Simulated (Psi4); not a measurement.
# C3H2N2 (malononitrile): r2SCAN/cc-pVDZ

Aim: the energy change on altering one bond length of C3H2N2 (malononitrile) at r2SCAN/cc-pVDZ, from 2 runs. 

The calculation is run with Psi4 1.11.

**Experimental background.**

From NIST CCCBDB, for the gas: dipole moment 3.73 D.

The runs below are set against these values where they give the same quantity.

## 1. The molecule

The species is C3H2N2 (7 atoms), meant as a singlet with charge 0. As SMILES, `N#CCC#N`. The coordinates come from a PBE0-D4/def2-TZVP relaxation.

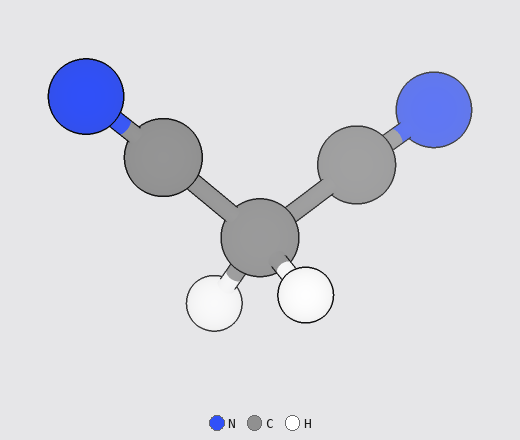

Viewed from a chosen angle; nitrogen blue, carbon grey, hydrogen white.

## 2. Energy and gradient at r2SCAN/cc-pVDZ

Contents of c3h2n2.json:

```json
{
 "schema_name": "qcschema_input",
 "schema_version": 1,
 "molecule": {
  "schema_name": "qcschema_molecule",
  "schema_version": 2,
  "symbols": ["N", "C", "C", "C", "N", "H", "H"],
  "geometry": [-1.1067181, -4.19808328, 1.24325082, -0.73916637, -2.08916782, 0.89871595, -0.30725057, 0.60433441, 0.51479919, 1.2247504, 1.13387347, -1.71263989, 2.42699416, 1.60107046, -3.45553429, 0.6313386, 1.38488579, 2.18406987, -2.12996701, 1.56308696, 0.32730056],
  "molecular_charge": 0,
  "molecular_multiplicity": 1,
  "fix_symmetry": "c1",
  "fix_com": true,
  "fix_orientation": true
 },
 "driver": "gradient",
 "model": {
  "method": "r2scan",
  "basis": "cc-pVDZ"
 },
 "keywords": {
  "puream": true,
  "e_convergence": 1e-09,
  "d_convergence": 1e-08,
  "scf_type": "pk",
  "dft_radial_points": 99,
  "dft_spherical_points": 590,
  "scf_properties": ["LOWDIN_CHARGES", "DIPOLE", "MULLIKEN_CHARGES"]
 }
}
```

On the command line:

```sh
$ psi4 --qcschema c3h2n2.json -n 1 --memory 2200MB
```

stdout:

```text
[...]
  Running in c1 symmetry.
[...]
  Nuclear repulsion =  125.494772572845463
[...]
  Multiplicity = 1
[...]
  Nalpha       = 17
  Nbeta        = 17
[...]
    Number of basis functions: 80
[...]
   @RKS iter   1:  -224.61035691299483   -4.49738e-01   8.77693e-03 DIIS/ADIIS
[...]
   @RKS iter  12:  -224.86266132840206   -2.70006e-12   1.82282e-09 DIIS
[...]
    Orbital Energies [Eh]
    ---------------------
    Doubly Occupied:
       1A    -14.201206     2A    -14.201201     3A    -10.166618
       4A    -10.118733     5A    -10.118714     6A     -0.912786
       7A     -0.899544     8A     -0.810475     9A     -0.570971
      10A     -0.521030    11A     -0.494077    12A     -0.358857
      13A     -0.352702    14A     -0.346124    15A     -0.339612
      16A     -0.331828    17A     -0.324936
[...]
  @RKS Final Energy:  -224.86266132840206
   => Energetics <=
    Nuclear Repulsion Energy =            125.4947725728454628
    One-Electron Energy =                -550.6179446734827252
    Two-Electron Energy =                 230.8535185636219751
    DFT Exchange-Correlation Energy =     -30.5930077913867784
    Empirical Dispersion Energy =           0.0000000000000000
    VV10 Nonlocal Energy =                  0.0000000000000000
    Total Energy =                       -224.8626613284020550
[...]
 Multipole Moments:
 ------------------------------------------------------------------------------------
     Multipole            Electronic (a.u.)      Nuclear  (a.u.)        Total (a.u.)
 ------------------------------------------------------------------------------------
 L = 1.  Multiply by 2.5417464519 to convert [e a0] to [Debye]
 Dipole X            :         -9.3359118            8.8133048           -0.5226071
 Dipole Y            :         18.3648526          -17.3368766            1.0279759
 Dipole Z            :         15.6450544          -14.7693624            0.8756920
 Magnitude           :                                                    1.4479949
[...]
  Mulliken Charges: (a.u.)
   Center  Symbol    Alpha    Beta     Spin     Total
       1     N     3.54635  3.54635  0.00000 -0.09271
       2     C     3.03320  3.03320  0.00000 -0.06640
       3     C     2.97422  2.97422  0.00000  0.05156
       4     C     3.03320  3.03320  0.00000 -0.06641
       5     N     3.54635  3.54635  0.00000 -0.09271
       6     H     0.43334  0.43334  0.00000  0.13333
       7     H     0.43334  0.43334  0.00000  0.13332
   Total alpha = 17.00000, Total beta = 17.00000, Total charge =  0.00000
  Lowdin Charges: (a.u.)
[...]
  -Total Gradient:
     Atom            X                  Y                   Z
    ------   -----------------  -----------------  -----------------
       1        0.006990837312     0.040680819286    -0.006494352324
       2       -0.006129760480    -0.036224568413     0.005639893454
       3       -0.001030220091     0.002020915268     0.001725625175
       4        0.020629190130     0.007696735470    -0.029939167039
       5       -0.023177028893    -0.008832972104     0.033618731090
       6       -0.002472239550    -0.002505257472    -0.004952216181
       7        0.005275132951    -0.003004631542     0.000257550780
[...]
```

The result, in JSON:

```text
{
 "driver": "gradient",
 "model": {
  "method": "r2scan",
  "basis": "cc-pVDZ"
 },
 "success": true,
 "return_result": [0.006990837312471437, 0.04068081928588285, -0.006494352323567515, -0.006129760480034552, -0.03622456841331323, 0.0056398934538683665, -0.0010302200910582184, 0.0020209152682731796, 0.0017256251747347282, 0.020629190129994535, 0.00769673546966651, -0.029939167039447434, -0.023177028893305196, -0.008832972104307862, 0.03361873108993729, -0.0024722395497870364, -0.0025052574720742654, -0.00495221618090258, 0.005275132951481021, -0.003004631542017522, 0.0002575507802859908],
 "properties": {
  "calcinfo_nbasis": 80,
  "calcinfo_nmo": 80,
  "calcinfo_nalpha": 17,
  "calcinfo_nbeta": 17,
  "calcinfo_natom": 7,
  "nuclear_repulsion_energy": 125.49477257284546,
  "return_energy": -224.86266132840206,
  "return_gradient": [0.006990837312471437, 0.04068081928588285, -0.006494352323567515, -0.006129760480034552, -0.03622456841331323, 0.0056398934538683665, -0.0010302200910582184, 0.0020209152682731796, 0.0017256251747347282, 0.020629190129994535, 0.00769673546966651, -0.029939167039447434, -0.023177028893305196, -0.008832972104307862, 0.03361873108993729, -0.0024722395497870364, -0.0025052574720742654, -0.00495221618090258, 0.005275132951481021, -0.003004631542017522, 0.0002575507802859908],
  "scf_one_electron_energy": -550.6179446734827,
  "scf_two_electron_energy": 230.85351856362198,
  "scf_xc_energy": -30.59300779138678,
  "scf_dipole_moment": [-0.5226070645040011, 1.0279759374839905, 0.8756920096186018],
  "scf_total_energy": -224.86266132840206,
  "scf_total_gradient": [0.006990837312471437, 0.04068081928588285, -0.006494352323567515, -0.006129760480034552, -0.03622456841331323, 0.0056398934538683665, -0.0010302200910582184, 0.0020209152682731796, 0.0017256251747347282, 0.020629190129994535, 0.00769673546966651, -0.029939167039447434, -0.023177028893305196, -0.008832972104307862, 0.03361873108993729, -0.0024722395497870364, -0.0025052574720742654, -0.00495221618090258, 0.005275132951481021, -0.003004631542017522, 0.0002575507802859908],
  "scf_iterations": 12
 }
}
```

Run time: 58 s. Hardware: 1 thread of AMD EPYC 7R43 (Zen 3), shared host; peak memory 1.3 GiB.

## 3. The distorted shape at the same level

Contents of c3h2n2.xyz:

```xyz
7
C3H2N2
N     -0.991019    -2.361647     1.247282
C     -0.796519    -1.245657     1.064962
C     -0.567959     0.179683     0.861802
C      0.648110     0.600020    -0.906290
N      1.284310     0.847250    -1.828590
H     -0.071279     0.592733     1.745142
H     -1.532499     0.687033     0.762582
```

Contents of job.py:

```python
import psi4

psi4.set_memory('2200 MB')
psi4.set_num_threads(1)
psi4.core.set_output_file('psi4.out', False)

with open('c3h2n2.xyz') as f:
    atoms = ''.join(f.readlines()[2:])
mol = psi4.geometry('0 1\n' + atoms + 'symmetry c1')

psi4.set_options({
    'basis': 'cc-pVDZ',
    'puream': True,
    'e_convergence': 1e-09,
    'd_convergence': 1e-08,
    'scf_type': 'pk',
    'dft_radial_points': 99,
    'dft_spherical_points': 590,
})

E, wfn = psi4.gradient("r2scan", molecule=mol, return_wfn=True)
psi4.oeprop(wfn, "LOWDIN_CHARGES", "DIPOLE", "MAYER_INDICES")
print('gradient / Eh bohr^-1')
print(E.np.round(6))
print(f'energy = {wfn.energy():.10f} Eh')
```

On the command line:

```sh
$ python job.py
```

psi4.out:

```text
[...]
  Running in c1 symmetry.
[...]
  Nuclear repulsion =  113.799789361846280
[...]
  Multiplicity = 1
[...]
  Nalpha       = 17
  Nbeta        = 17
[...]
    Number of basis functions: 80
[...]
   @RKS iter   1:  -224.48902112738585   -7.53828e-01   9.20839e-03 DIIS/ADIIS
[...]
   @RKS iter  13:  -224.76063270461341   -8.89600e-12   8.83356e-09 DIIS
[...]
    Orbital Energies [Eh]
    ---------------------
    Doubly Occupied:
       1A    -14.218922     2A    -14.193896     3A    -10.204110
       4A    -10.133202     5A    -10.121851     6A     -0.920572
       7A     -0.888160     8A     -0.779631     9A     -0.527398
      10A     -0.480441    11A     -0.451025    12A     -0.372384
      13A     -0.363813    14A     -0.346032    15A     -0.331042
      16A     -0.330118    17A     -0.326393
[...]
  @RKS Final Energy:  -224.76063270461341
   => Energetics <=
    Nuclear Repulsion Energy =            113.7997893618462797
    One-Electron Energy =                -527.2984864929610467
    Two-Electron Energy =                 219.1437849845983408
    DFT Exchange-Correlation Energy =     -30.4057205580969594
    Empirical Dispersion Energy =           0.0000000000000000
    VV10 Nonlocal Energy =                  0.0000000000000000
    Total Energy =                       -224.7606327046134140
[...]
  -Total Gradient:
     Atom            X                  Y                   Z
    ------   -----------------  -----------------  -----------------
       1        0.009533980111     0.050034202340    -0.009380106048
       2       -0.020043430688    -0.065728255610     0.023502054491
       3       -0.015438845878     0.012313389353     0.024138291643
       4        0.076169009169     0.027046970621    -0.110673435063
       5       -0.032692848210    -0.012330618650     0.047431846054
       6       -0.015733864881    -0.005294665807     0.007556235342
       7       -0.001572003919    -0.006208063156     0.017079012528
[...]
 Multipole Moments:
 ------------------------------------------------------------------------------------
     Multipole            Electronic (a.u.)      Nuclear  (a.u.)        Total (a.u.)
 ------------------------------------------------------------------------------------
 L = 1.  Multiply by 2.5417464519 to convert [e a0] to [Debye]
 Dipole X            :          0.5922984           -1.3314856           -0.7391872
 Dipole Y            :         -1.1477438            1.9262887            0.7785449
 Dipole Z            :         -0.9909672            2.1648194            1.1738522
 Magnitude           :                                                    1.5907416
[...]
```

The script printed:

```text
gradient / Eh bohr^-1
[[ 0.009534  0.050034 -0.00938 ]
 [-0.020043 -0.065728  0.023502]
 [-0.015439  0.012313  0.024138]
 [ 0.076169  0.027047 -0.110673]
 [-0.032693 -0.012331  0.047432]
 [-0.015734 -0.005295  0.007556]
 [-0.001572 -0.006208  0.017079]]
energy = -224.7606327046 Eh
```

Wall time 61 s (1 thread of AMD EPYC 7R43 (Zen 3), shared host); peak memory 1.3 GiB.

## 4. What came out

At r2SCAN/cc-pVDZ:

| quantity | value |
| --- | --- |
| first shape: total energy | -224.86266 Eh |
| first shape: dipole moment | 3.68 D |
| first shape: HOMO energy | -8.84 eV |
| first shape: LUMO energy | -1.08 eV |
| first shape: HOMO–LUMO gap | 7.77 eV |
| first shape: largest force on an atom | 2.149 eV/Å |
| distorted shape: total energy | -224.76063 Eh |
| distorted shape: dipole moment | 4.04 D |
| distorted shape: HOMO energy | -8.88 eV |
| distorted shape: LUMO energy | -4.82 eV |
| distorted shape: HOMO–LUMO gap | 4.06 eV |
| distorted shape: largest force on an atom | 7.047 eV/Å |
| energy change with the C3–C4 bond stretched from 1.458 to 2.187 Å | 2.776 eV |

**Reading.** With the C3–C4 bond stretched from 1.458 to 2.187 Å the energy rises by 2.78 eV (64 kcal/mol). The first shape isn't relaxed at this level, so the change isn't measured from a minimum. The largest force (first shape) is 2.15 eV/Å: the shape isn't a stationary point for this species at this level. The measured dipole moment is 3.73 D (NIST CCCBDB); the computed value is 0.05 D (1.3 %) too low.
